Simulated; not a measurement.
# Lattice thermal conductivity of GaP from first principles

GaP in the cubic space group F4̄3m, a = 5.452 Å. r²SCAN force constants from the program, at the computed lattice constants; third-order terms from a 3 × 3 × 3 supercell, between atoms up to 4.7 Å apart, 19 × 19 × 19 phonon wavevectors.

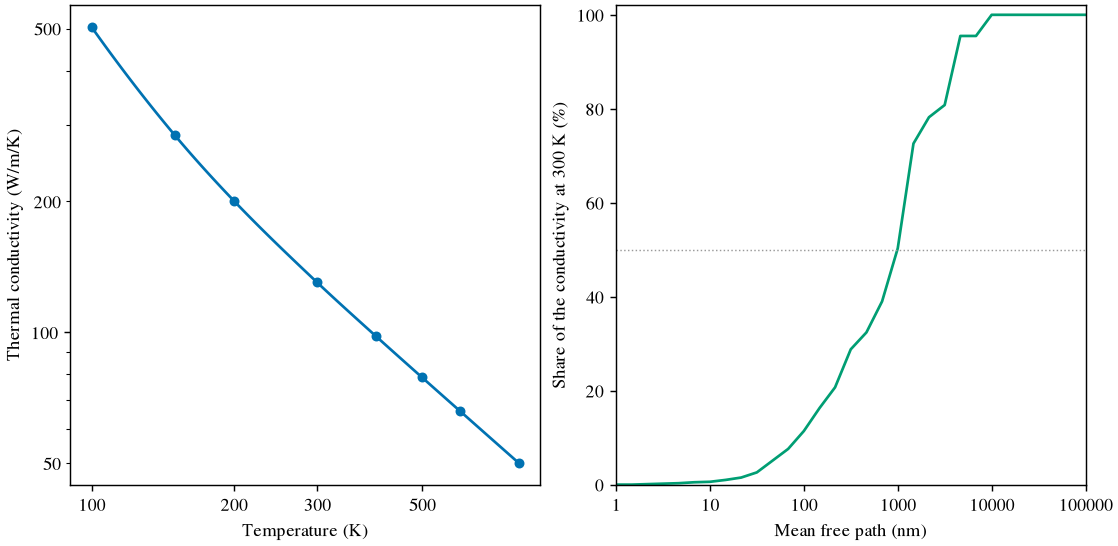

At 300 K the lattice conducts 130 W/m/K. From 300 K up the conductivity falls as T to the power −0.97, close to the 1/T that scattering between three phonons gives. In the relaxation-time approximation half of the heat at 300 K is carried by phonons with mean free paths under 990 nm. A film or grain of 1000 nm would therefore conduct clearly worse than the bulk. Steps at the longest paths come from the finite mesh of wavevectors. Three-phonon scattering and scattering by natural isotopes are included, solved beyond the relaxation-time approximation. Four-phonon processes, which would lower the values, aren't included, nor are surfaces and defects, which limit real samples at low temperature.

Run time: 15 min on 1 × NVIDIA GB200 (shared by up to 2 runs) with 18 threads of Arm Neoverse V2, shared host (finite-displacement phonons and thermal conductivity, r2SCAN, GaP, 2 atoms in the unit cell, k-mesh 12×12×12, cutoff 500 eV, q-mesh 6×6×6, third-order supercell 3×3×3, dense mesh 19×19×19).
